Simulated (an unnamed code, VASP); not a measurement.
## TaSe2 in two plane-wave programs

Wanted: the spread between two codes on one cell, functional and k mesh. The structure shown is the end of the VASP relaxation below.

Calculated with the unnamed code; plane waves, with VASP 6.6.1 beside it; single point at LDA and band structure at LDA.

**1. Set-up**

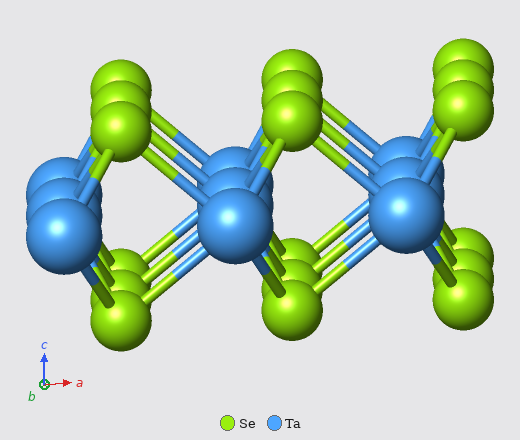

The cell as given, nearly edge on (selenium green, tantalum blue). 3×3×1 cells are drawn.

The cell holds 3 atoms: 2 Se and 1 Ta. Its edges and angles: a = 3.440 Å, b = 3.440 Å, c = 18.328 Å, α = 90.0°, β = 90.0°, γ = 59.6°. It derives from TaSe2. As first built, before any earlier steps moved the atoms: kind sheets cut from a layered crystal; sheets 1. Vacuum lies along c.

As a file:

```xyz
3
Lattice="3.4404 0.0000 0.0000 1.7395 2.9682 0.0000 0.0000 0.0000 18.3284" Properties=species:S:1:pos:R:3
Se    4.3176    2.4741   10.8130
Se    4.3176    2.4741    7.5154
Ta    2.5947    1.4868    9.1642
```

**2. VASP: relaxation, LDA**

This run makes the geometry at which the two programs are then compared.

Lines of VASP's logs that name or quote its potential files are left out.

The input, INCAR:

```
SYSTEM = TaSe2
PREC = Normal
ENCUT = 300
EDIFF = 1E-05
NELM = 120
ISMEAR = 0
SIGMA = 0.05
LREAL = .FALSE.
ALGO = Fast
GGA = CA
NBANDS = 16
ISPIN = 2
MAGMOM = 0.6 0.6 0.6
LMAXMIX = 4
LORBIT = 11
LWAVE = .FALSE.
LCHARG = .FALSE.
KPAR = 2
IBRION = 2
NSW = 40
ISIF = 2
EDIFFG = -0.03
POTIM = 0.4
MAXMIX = 40
IDIPOL = 3
LDIPOL = .TRUE.
DIPOL = 0.5 0.5 0.5
```

The input, POSCAR:

```
TaSe2
1.0
    3.4403539430      0.0000000000      0.0000000000
    1.7394764750      2.9682076820      0.0000000000
    0.0000000000      0.0000000000     18.3283883400
Se Ta
2 1
Direct
    0.8340000000      0.8340000000      0.5907987180
    0.8340000000      0.8340000000      0.4092012820
    0.5000000000      0.5000000000      0.5000000000
```

The input, KPOINTS:

```
Automatic mesh
0
Gamma
8 8 1
0 0 0
```

Potentials, in the order of the species: Se and Ta (LDA family, release 64).

Started as:

```bash
mpirun -np 2 vasp_std
```

Numbers of over 12 decimals in the logs are rounded to 6 here.

Log:

```text
[banner, memory and clock lines left out]
running    2 mpi-ranks, on    1 nodes
 distrk:  each k-point on    1 cores,    2 groups
 distr:  one band on    1 cores,    1 groups

 POSCAR found type information on POSCAR SeTa
 POSCAR found :  2 types and       3 ions
 LDA part: xc-table for (Slater(with rela. corr.)+CA(PZ))
 , standard interpolation
 POSCAR, INCAR and KPOINTS ok, starting setup
 FFT: planning ... GRIDC
 FFT: planning ... GRID_SOFT
 FFT: planning ... GRID
 WAVECAR not read
 entering main loop
       N       E                     dE             d eps       ncg     rms          rms(c)
DAV:   1     0.793245041457E+02    0.79325E+02   -0.42121E+03  1344   0.492E+02
DAV:   2    -0.157542116784E+02   -0.95079E+02   -0.87571E+02  1992   0.128E+02
DAV:   3    -0.244519912583E+02   -0.86978E+01   -0.85514E+01  1920   0.456E+01
DAV:   4    -0.246036610662E+02   -0.15167E+00   -0.15150E+00  1648   0.716E+00
DAV:   5    -0.246067938140E+02   -0.31327E-02   -0.31326E-02  1832   0.945E-01    0.165E+01
RMM:   6    -0.235635518991E+02    0.10432E+01   -0.18345E+00  1344   0.569E+00    0.774E+00
RMM:   7    -0.234441448420E+02    0.11941E+00   -0.53426E-01  1344   0.322E+00    0.254E+00
RMM:   8    -0.234506189251E+02   -0.64741E-02   -0.12137E-01  1344   0.170E+00    0.801E-01
RMM:   9    -0.234614390981E+02   -0.10820E-01   -0.13337E-02  1346   0.632E-01    0.683E-01
RMM:  10    -0.234767332835E+02   -0.15294E-01   -0.48232E-03  1347   0.341E-01    0.580E-01
RMM:  11    -0.234930434246E+02   -0.16310E-01   -0.21139E-03  1344   0.223E-01    0.498E-01
RMM:  12    -0.235097805683E+02   -0.16737E-01   -0.51309E-03  1345   0.302E-01    0.295E-01
RMM:  13    -0.235134657130E+02   -0.36851E-02   -0.11354E-03  1344   0.150E-01    0.150E-01
RMM:  14    -0.235158380129E+02   -0.23723E-02   -0.63865E-04  1344   0.102E-01    0.868E-02
RMM:  15    -0.235167950531E+02   -0.95704E-03   -0.22596E-04  1346   0.606E-02    0.537E-02
RMM:  16    -0.235172396785E+02   -0.44463E-03   -0.10135E-04  1277   0.413E-02    0.274E-02
RMM:  17    -0.235173869330E+02   -0.14725E-03   -0.29141E-05  1124   0.228E-02    0.193E-02
RMM:  18    -0.235176525389E+02   -0.26561E-03   -0.54285E-05  1222   0.288E-02    0.125E-02
RMM:  19    -0.235177521963E+02   -0.99657E-04   -0.14582E-05  1027   0.142E-02    0.542E-03
RMM:  20    -0.235178295644E+02   -0.77368E-04   -0.79460E-06   964   0.100E-02    0.305E-03
RMM:  21    -0.235179087099E+02   -0.79145E-04   -0.12600E-05   967   0.113E-02    0.244E-03
RMM:  22    -0.235179320424E+02   -0.23332E-04   -0.34782E-06   769   0.601E-03    0.133E-03
RMM:  23    -0.235179385061E+02   -0.64637E-05   -0.98177E-07   686   0.394E-03
   1 F= -.23517939E+02 E0= -.23515429E+02  d E =-.235179E+02  mag=     0.0008
 curvature:   0.00 expect dE= 0.000E+00 dE for cont linesearch  0.000E+00
 trial: gam= 0.00000 g(F)=  0.553E-02 g(S)=  0.000E+00 ort = 0.000E+00 (trialstep = 0.100E+01)
 search vector abs. value=  0.553E-02
 bond charge predicted
       N       E                     dE             d eps       ncg     rms          rms(c)
DAV:   1    -0.235211720967E+02   -0.32401E-02   -0.18246E-01  1752   0.218E+00    0.274E-01
RMM:   2    -0.235214240547E+02   -0.25196E-03   -0.73402E-03  1344   0.460E-01    0.972E-02
RMM:   3    -0.235217051114E+02   -0.28106E-03   -0.76498E-04  1344   0.168E-01    0.462E-02
RMM:   4    -0.235216565268E+02    0.48585E-04   -0.15676E-04  1351   0.756E-02    0.369E-02
RMM:   5    -0.235216897422E+02   -0.33215E-04   -0.63276E-05  1328   0.447E-02    0.182E-02
RMM:   6    -0.235217059043E+02   -0.16162E-04   -0.18566E-05  1021   0.226E-02    0.902E-03
RMM:   7    -0.235217153452E+02   -0.94409E-05   -0.12379E-05  1006   0.163E-02
   2 F= -.23521715E+02 E0= -.23519148E+02  d E =-.377684E-02  mag=     0.0032
 trial-energy change:   -0.003777  1 .order   -0.003752   -0.005528   -0.001975
 step:   1.5559(harm=  1.5559)  dis= 0.01536  next Energy=   -23.522239 (dE=-0.430E-02)
 bond charge predicted
       N       E                     dE             d eps       ncg     rms          rms(c)
DAV:   1    -0.235221037332E+02   -0.39783E-03   -0.56461E-02  1400   0.121E+00    0.152E-01
RMM:   2    -0.235222359050E+02   -0.13217E-03   -0.20906E-03  1344   0.247E-01    0.217E-02
RMM:   3    -0.235222663857E+02   -0.30481E-04   -0.22169E-04  1340   0.898E-02    0.461E-03
RMM:   4    -0.235222705362E+02   -0.41505E-05   -0.44799E-05  1189   0.403E-02
   3 F= -.23522271E+02 E0= -.23519656E+02  d E =-.433203E-02  mag=     0.0022
 curvature:  -0.78 expect dE=-0.402E-05 dE for cont linesearch -0.123E-05
 trial: gam= 0.00000 g(F)=  0.517E-05 g(S)=  0.000E+00 ort =-0.935E-04 (trialstep = 0.111E+01)
 search vector abs. value=  0.517E-05
 reached required accuracy - stopping structural energy minimisation
```

Hardware: 2 MPI ranks of AMD EPYC 7R43 (Zen 3), shared host.

Parts of OUTCAR (step 2):

```text
ion  position               nearest neighbor table
   1  0.834  0.834  0.591-   3 2.58   3 2.58   3 2.60
   2  0.834  0.834  0.409-   3 2.58   3 2.58   3 2.60
   3  0.500  0.500  0.500-   1 2.58   2 2.58   1 2.58   2 2.58   1 2.60   2 2.60

  LATTYP: Found a base centered orthorhombic cell.
 ALAT       =     3.4210000007
 B/A-ratio  =     1.7451037705
 C/A-ratio  =     5.3576113231

 Subroutine GETGRP returns: Found  4 space group operations
 (whereof  4 operations were pure point group operations)

The static configuration has the point symmetry C_2v.

 Found     21 irreducible k-points:

   k-points           NKPTS =     21   k-points in BZ     NKDIM =     21   number of bands    NBANDS=     16

   dimension x,y,z NGX =    16 NGY =   16 NGZ =   80
   dimension x,y,z NGXF=    32 NGYF=   32 NGZF=  160

   ENCUT  =  300.0 eV  22.05 Ry    4.70 a.u.   4.86  4.86 25.88*2*pi/ulx,y,z

   NELECT =      17.0000    total number of electrons

 k-points in reciprocal lattice and weights: Automatic mesh
   0.00000000  0.00000000  0.00000000       0.016
   0.12500000 -0.00000000  0.00000000       0.062
   0.25000000 -0.00000000  0.00000000       0.062
   0.37500000 -0.00000000  0.00000000       0.062
   0.50000000 -0.00000000  0.00000000       0.031
   0.12500000  0.12500000  0.00000000       0.031
   0.25000000  0.12500000  0.00000000       0.062
   0.37500000  0.12500000  0.00000000       0.062
   0.50000000  0.12500000  0.00000000       0.062
[...]
-0.37500000  0.37500000  0.00000000       0.031
   0.50000000  0.50000000  0.00000000       0.016

 dipolmoment           0.000000      0.000000      0.000000 electrons x Angstroem

 average (electrostatic) potential at core
       1 -66.1187       2 -66.1187       3 -44.3253

 E-fermi :  -2.2490

 spin component 1
 k-point     1 :       0.0000    0.0000    0.0000
  band No.  band energies     occupation
    ...
      4      -4.2917      1.00000
      5      -4.2191      1.00000
      6      -3.7565      1.00000
      7      -3.1558      1.00000
      8      -3.0929      1.00000
      9      -1.5225      0.00000
     10       1.0386      0.00000
     11       1.0614      0.00000
     12       1.1738      0.00000
     13       1.2549      0.00000
    ...

 k-point     2 :       0.1250   -0.0000    0.0000
  band No.  band energies     occupation
    ...
      4      -4.9117      1.00000
      5      -4.2792      1.00000
      6      -4.0898      1.00000
      7      -3.4884      1.00000
      8      -3.0672      1.00000
      9      -1.6900      0.00000
     10       0.6770      0.00000
     11       0.7933      0.00000
     12       0.9921      0.00000
     13       1.4585      0.00000
    ...

 k-point     3 :       0.2500   -0.0000    0.0000
  band No.  band energies     occupation
    ...
      5      -5.2599      1.00000
      6      -4.1349      1.00000
      7      -3.6562      1.00000
      8      -3.3750      1.00000
      9      -2.3261      0.98539
     10       0.5153      0.00000
     11       0.7079      0.00000
     12       1.0749      0.00000
     13       2.1938      0.00000
     14       3.7100      0.00000
    ...

 k-point     4 :       0.3750   -0.0000    0.0000
  band No.  band energies     occupation
    ...
      5      -6.0135      1.00000
      6      -4.6345      1.00000
      7      -3.6193      1.00000
      8      -3.2688      1.00000
      9      -2.7085      1.00000
     10       0.7494      0.00000
     11       0.9018      0.00000
     12       1.6795      0.00000
     13       2.6759      0.00000
     14       3.4909      0.00000
    ...

 k-point     5 :       0.5000   -0.0000    0.0000
  band No.  band energies     occupation
    ...
      5      -5.8570      1.00000
      6      -4.8150      1.00000
      7      -3.6824      1.00000
      8      -3.1360      1.00000
      9      -2.5658      1.00000
     10       0.9022      0.00000
     11       1.2554      0.00000
     12       1.9077      0.00000
     13       2.4768      0.00000
     14       2.8192      0.00000
    ...

 k-point     6 :       0.1250    0.1250    0.0000
  band No.  band energies     occupation
    ...
      4      -4.9501      1.00000
      5      -4.3005      1.00000
      6      -4.0367      1.00000
      7      -3.4332      1.00000
      8      -3.0919      1.00000
      9      -1.7023      0.00000
     10       0.6346      0.00000
     11       0.7974      0.00000
     12       1.0511      0.00000
     13       1.4698      0.00000
    ...

  Total       -1.2404512     -1.0941228     -0.0461919     -0.1248460      0.0000000      0.0000000
  in kB      -10.6186326     -9.3660173     -0.3954163     -1.0687188      0.0000000      0.0000000
  external PRESSURE =      -6.7933554 kB  Pullay stress =       0.0000000 kB

  energy-cutoff  :      300.00
  volume of cell :      187.16
      direct lattice vectors                 reciprocal lattice vectors
     3.440353943  0.000000000  0.000000000     0.290667767 -0.170341768  0.000000000
     1.739476475  2.968207682  0.000000000     0.000000000  0.336903649  0.000000000
     0.000000000  0.000000000 18.328388340     0.000000000  0.000000000  0.054560171

 POSITION                                       TOTAL-FORCE (eV/Angst)
 -----------------------------------------------------------------------------------
      4.31761      2.47413     10.81303         0.003930      0.002252      0.002317
      4.31761      2.47413      7.51536         0.003930      0.002252     -0.002317
      2.59466      1.48682      9.16419        -0.007861     -0.004504      0.000000
 -----------------------------------------------------------------------------------
    total drift:                               -0.001615     -0.000925     -0.000000

  FREE ENERGIE OF THE ION-ELECTRON SYSTEM (eV)
  ---------------------------------------------------
  free  energy   TOTEN  =       -23.5222705362 eV

  energy  without entropy=      -23.5170418289  energy(sigma->0) =      -23.51965618

 reached required accuracy - stopping structural energy minimisation

 vacuum level on the upper side and lower side of the slab         3.430         3.430

 total charge
# of ion       s       p       d       tot
------------------------------------------
    1        1.472   2.379   0.054   3.905
    2        1.472   2.379   0.054   3.905
    3        0.550   0.748   3.349   4.647
--------------------------------------------------
tot          3.495   5.506   3.457  12.457

 magnetization (x)
# of ion       s       p       d       tot
------------------------------------------
    1        0.000   0.000   0.000   0.000
    2        0.000   0.000   0.000   0.000
    3        0.000   0.000   0.001   0.001
--------------------------------------------------
tot          0.000   0.000   0.001   0.001

[... 6 further parts left out ...]
```

(Part 1 of 3 ends here.)

[Lines on the potential files, build, host, timing and source positions are cut from VASP's logs without a mark.]

[Logs are printed without paths, hosts, clocks, repeated set-up lines and the standing remarks that a program may print on its own settings, such as how far it seeks lower states.]

[Hosts, paths, dates, database ids (printed as entryN), source tags and the programs' standing remarks are cut or masked in the printed files.]
